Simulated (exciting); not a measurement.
## BeSi: 7 runs along one coordinate

System: BeSi (2 atoms in the cell).
Method: Kohn-Sham DFT of a periodic cell, PBE, all-electron LAPW+lo, shipped species files, no spin polarisation (exciting sodium).

The 7 runs differ only in the geometry, by an even scaling of the cell at fixed fractional positions. The structure was made by swapping elements on the sites of another compound; it need not be a known phase.

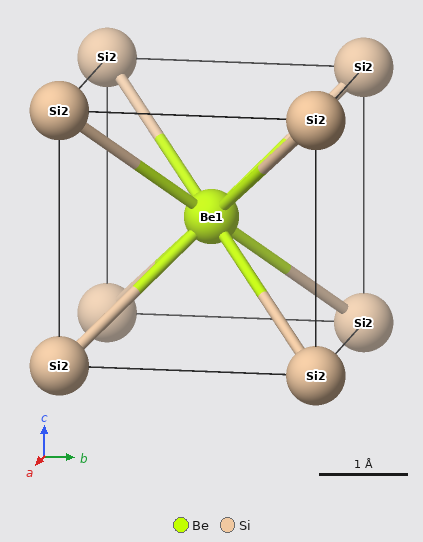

Figure 1. The structure of run 4 (ball-and-stick view of the cell of the calculation, seen slightly off an axis; atoms are numbered from 1 in the order of the input). An atom can appear more than once, as a periodic image.

## Input of run 4
```
<input>
  <title>BeSi</title>
  <structure speciespath="./" tshift="false">
    <crystal scale="1">
      <basevect>5.604598703219 0.000000000000 0.000000000000</basevect>
      <basevect>0.000000000000 5.604598703219 0.000000000000</basevect>
      <basevect>0.000000000000 0.000000000000 5.604598703219</basevect>
    </crystal>
    <species speciesfile="Be.xml" rmt="1.45">
      <atom coord="0.500000000000 0.500000000000 0.500000000000"/>
    </species>
    <species speciesfile="Si.xml" rmt="2">
      <atom coord="0.000000000000 0.000000000000 0.000000000000"/>
    </species>
  </structure>
  <groundstate do="fromscratch" ngridk="9 9 9" rgkmax="7" gmaxvr="14" lmaxapw="10" lmaxmat="10" lmaxvr="8" xctype="GGA_PBE" stype="Fermi Dirac" swidth="0.00183747" nempty="10" ValenceRelativity="iora*" epsengy="1e-05" epspot="1e-05" maxscl="60" tforce="true" outputlevel="normal"/>
</input>
```

Command:
```bash
OMP_NUM_THREADS=1 exciting_smp
```

Lattice vectors (Å) and fractional positions of run 4:
```
   2.965826    0.000000    0.000000
   0.000000    2.965826    0.000000
   0.000000    0.000000    2.965826
Be  0.500000  0.500000  0.500000
Si  0.000000  0.000000  0.000000
```

Run 3 has the same physical settings and fractional positions; its lattice vectors (Å) are:
```
   2.945920    0.000000    0.000000
   0.000000    2.945920    0.000000
   0.000000    0.000000    2.945920
```

## Results, with one run withheld

```tsv
run	volume per atom (Å³)	free energy per atom, from the lowest run given (meV)
1	12.261	0.00
2	12.522	9.25
3	12.783	?
4	13.044	33.98
5	13.305	49.19
6	13.566	66.07
7	13.827	84.45
```

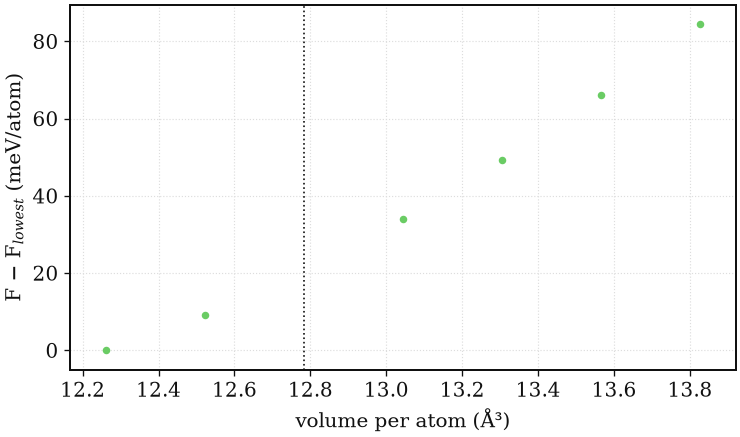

Figure 2. Free energy per atom of the runs given; the dotted line marks run 3.

Fit the runs given and predict run 3.

A cubic polynomial in V^(−2/3) (the Birch–Murnaghan form), fitted to the 6 runs given, misses them by at most 0.02 meV per atom. With x = V^(−2/3) − 0.18024 Å⁻², it reads F = 35.343 − 6032.7 x + 1.9867e+05 x² − 5.976e+05 x³ (meV per atom). At run 3 it gives 20.63 meV per atom, and the run itself gives 20.60. The fit has no minimum inside this range.

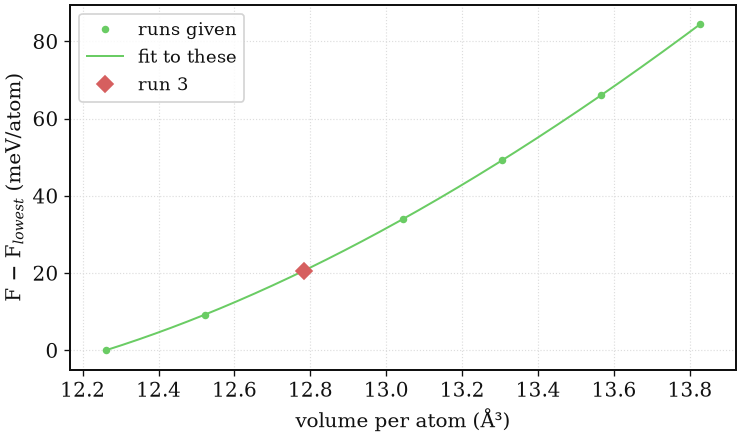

Figure 3. The fit and the withheld run.

## Some lines of the output (run 3)
```
[...]
 Absolute change in total energy   (target) :  0.113853E-03  ( 0.100000E-04)
 Total energy                               :      -304.76222429
 Fermi energy                               :         0.27978347
 DOS at Fermi energy (states/Ha/cell)       :        39.72393502
 Absolute change in total energy   (target) :  0.265727E-04  ( 0.100000E-04)
 Total energy                               :      -304.76221711
 Fermi energy                               :         0.27978348
 DOS at Fermi energy (states/Ha/cell)       :        39.72403046
 Absolute change in total energy   (target) :  0.717420E-05  ( 0.100000E-04)
 Total energy                               :      -304.76221837
 DOS at Fermi energy (states/Ha/cell)       :        39.72402643
 Absolute change in total energy   (target) :  0.125859E-05  ( 0.100000E-04)
 Total energy                               :      -304.76221848
 DOS at Fermi energy (states/Ha/cell)       :        39.72402554
```

Wall times with 2 atoms in the input: PBE single point, 1.7 min; PBE equation of state (6 runs), 92 s to 2.7 min each. They ran on one thread of Arm Neoverse V2. The times give a sense of scale, and aren't a controlled comparison. The hosts were shared with other jobs, which can slow a run.
